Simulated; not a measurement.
# Predicting a coupling of NaFeO2 from a short series in isotropic strain

One exchange coupling of NaFeO2 was computed for several values of isotropic strain. Fit a simple law to all rows but one, and predict the row left out.

Program: an electronic-structure code. Level of theory: PBEsol with U = 4.5 eV on Fe d; plane-wave spin-polarised DFT, collinear, PAW, exchange couplings from one run's states; PAW set soft_1. Results are calculated unless marked as measured.

The database entry behind the starting cell differs from later determinations by our own check (an axis about 1.0 % short against later determinations), so it need not match the best structure at ambient conditions.

In doubt: couplings from runs with rigid moments are approximate, which bears on exchange couplings and what follows from them.

## Step 1: Set-up

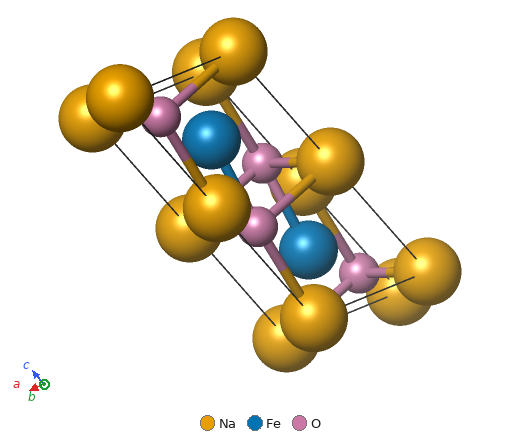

The starting structure, seen slightly off an axis (sodium orange, iron blue, oxygen pink). Bonds to atoms that aren't drawn are left out. Some periodic images of atoms are drawn too.

## Step 2: The reference run

Input file input.yaml:

```yaml
crystal:
  lattice:
    - [1.5093688722, 0.8714345246, 5.311356463]
    - [-1.5093688722, 0.8714345246, 5.311356463]
    - [0.0, -3.4857380986, 10.622712926]
  atoms:
    - { symbol: Na, position: [0.0, 0.0, 0.0] }
    - { symbol: Na, position: [0.0, 0.0, 0.5] }
    - { symbol: Fe, position: [0.5, 0.5, 0.25], spin: 3.8 }
    - { symbol: Fe, position: [0.5, 0.5, 0.75], spin: -3.8 }
    - { symbol: O, position: [0.778, 0.778, 0.389] }
    - { symbol: O, position: [0.778, 0.778, 0.889] }
    - { symbol: O, position: [0.222, 0.222, 0.111] }
    - { symbol: O, position: [0.222, 0.222, 0.611] }
magnetization:
  spin_polarized: true
kpoints:
  mp_grid: { grid: [10, 10, 5] }
  band_path:
    path:
      - [0.0, 0.0, 0.0]
      - [-0.2701892362, 0.2701892362, 0.0]
      - [-0.7298107638, -0.2701892362, -1.0]
      - [-0.5, -0.5, -1.0]
      - [0.0, 0.0, 0.0]
      - [-0.5, -0.5, -0.5]
      - [-0.7365405092, -0.2634594908, -0.5]
    npoints: 11
hamiltonian:
  xc: pbesol
  hubbard:
    sites: [{ species: Fe, l: d, u_eff: 4.5, starting_ns: occupation_matrices }]
  pseudopotentials: { kind: paw, paw: { folder: soft_1 }, xc_functional: pbe }
scf:
  occupations: { method: fermi_dirac, width: 0.05 }
  lower_state_search: "off"
output:
  write_bands: true
  eigenstates:
    nscf_kmesh: { grid: [10, 10, 5] }
    top_band: c74
    exchange_couplings: { magnetic: [{ species: Fe }], moments: rigid }
checkpoint:
  read: ground.run
```

The run is started by

```sh
> dft run input.yaml --threads 4 --pin off --max-ram 8192MiB --backend cpu --events-out ev --progress --plain --runs-dir out
```

Numbers of over 12 decimals in the logs are rounded to 6 here.

The program printed:

```text
[...]
k-point 1 ↑: bands = [... 33 lower, 7.8150, 7.9022, 9.0728, 9.5553, 11.5477, 11.9200, 11.9468, 12.7754, ... 8 higher]
  k-point 2 ↑: bands = [... 33 lower, 7.8598, 8.2602, 8.5519, 9.7817, 11.5072, 11.8369, 12.0260, 12.7111, ... 8 higher]
  k-point 140 ↓: bands = [... 33 lower, 7.6647, 7.9462, 8.7472, 9.7952, 11.4452, 11.8350, 11.9779, 12.6080, ... 8 higher]
Occupation matrices written to <dir>
[key lines of the parts left out:]
SCF converged after 14 iterations
Magnetization: -0.0000 μB (37.0000 up, 37.0000 down)
Free energy (F): -14088.989373 eV
Fermi energy:    10.566826 eV
```

It took 70 s on 4 threads of Arm Neoverse V2, shared host; peak memory 2 GiB.

The state is antiferromagnetic, the couplings are taken by the formula for rigid moments, and E = −Σ J_ij e_i·e_j over ordered pairs of unit vectors. The series follows the Fe–Fe pairs at 3.02 Å that are the strongest in this run. The other runs scale the cell and the atoms with it by 1 + ε, without relaxing, and converge the same order anew.

## Step 3: The series

| strain ε (%) | J (meV) | mean-field temperature (K) | largest moment (μB) | cheapest rotation on the mesh | gap |
| --- | --- | --- | --- | --- | --- |
| -4 | -25 | 540 | 3.70 | negative | open |
| -2 | -21 | 454 | 3.77 | negative | open |
| -1 | -19.33 | 420 | 3.80 | negative | open |
| 0 | -17.86 | 389 | 3.82 | negative | open |
| +1 | -16.55 | 362 | 3.85 | negative | open |
| +2 | ? | ? | ? | ? | ? |
| +4 | -13.42 | 296 | 3.91 | negative | open |

The cheapest rotation is the lowest energy of a small turn of the moments; a negative one marks a state that is not the lowest by its couplings. Wanted: J at strain ε = +2 %.

## Step 4: The fit

J is a net of several terms, and no law is assured; as a first guess try a power of the distance, |J| ∝ d^(−n), a straight line of ln|J| against ln(1 + ε): ln|J| = a + b ln(1 + ε), with n = −b.

| x = ln(1 + ε) | y = ln\|J\| | x − x̄ | y − ȳ | fit |
| --- | --- | --- | --- | --- |
| -0.04082 | 3.219 | -0.0372 | 0.300 | 3.207 |
| -0.02020 | 3.045 | -0.0166 | 0.126 | 3.047 |
| -0.01005 | 2.962 | -0.00640 | 0.0432 | 2.968 |
| 0 | 2.883 | 0.00365 | -0.0359 | 2.890 |
| 0.009950 | 2.806 | 0.0136 | -0.112 | 2.813 |
| 0.03922 | 2.597 | 0.0429 | -0.322 | 2.586 |

With x̄ = -0.003651 and ȳ = 2.918, least squares gives b = Σ(x − x̄)(y − ȳ)/Σ(x − x̄)² = -7.763 and a = ȳ − b x̄ = 2.890. At x = 0.01980 the line gives y = 2.736, so J = -15.4 meV.

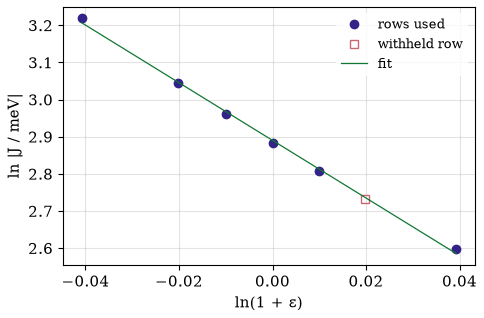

The straight-line fit, with the withheld run beside it.

## Step 5: Summary of results

```yaml
j_predicted_by_the_fit: -15.4 meV
j_of_the_withheld_run: -15.4 meV
mean_field_temperature_of_the_withheld_run: 338 K
largest_moment_of_the_withheld_run: 3.87 μB
its_cheapest_rotation_and_gap: negative, open
```

In words: The fit predicts -15.4 meV, and the withheld run gave -15.4 meV: a miss of under 1 %. The line holds the rows used within 2 % of J. The mean exponent is n = 7.8; between neighbouring rows it runs from 7.2 to 8.5. In 7 of the 7 runs the program gave no Tyablikov temperature (state not lowest). In every row the state is not the lowest by its own couplings, so another order may lie lower. Where the cheapest rotation is negative the state is not the lowest by its own couplings, or nearly so, and the mean-field temperature can be that of another order; the fit is made on J alone. At constrained moments the reference run gives -11.4 meV for these pairs.

Caveats: Computed site moments are counted inside spheres whose size follows the cell. Couplings at rigid moments can miss size and sign. Atoms were strained with the cell and not relaxed. Temperatures are mean-field values for classical spins, which lie above the model's own transition. Against total energies, these couplings put the other orders at 2.5 meV («antiferro q=(0,1/2,1/2) +−», self-consistent 0.78), 148 meV («antiferro q=(1/2,1/2,1/2) +−», self-consistent 100) and 151 meV («ferro +», self-consistent 102) a magnetic atom above «antiferro q=(0,0,1/2) +−» (free energies at a smearing of 0.05 eV; pairs out to 11.6 Å, the last 1 Å of which moves the sums by up to 0.027 meV; q in fractions of the reciprocal vectors of the smallest cell). The cell is a database entry; whether it is the phase that this substance takes at low temperature was not checked, so the results belong to this structure alone. Left out of this account: 1 Monte Carlo run that failed a check (kept pairs that miss the full mean field or do not join the spins in all directions, a cold end out of equilibrium, or a doubtful anisotropy). The program's own search for lower states was off in the run that this rests on.

[Logs and program files are shortened in this print: banners, set-up blocks, solver, clock and traceback lines can be left out without a mark of their own.]

[Logs are printed without paths, hosts, clocks, repeated set-up lines and the standing remarks that a program may print on its own settings, such as how far it seeks lower states.]

[Hosts, paths, dates, database ids (printed as entryN), source tags and the programs' standing remarks are cut or masked in the printed files.]

[Where a cell is said to come from a database of computed structures, the database is the Materials Project.]
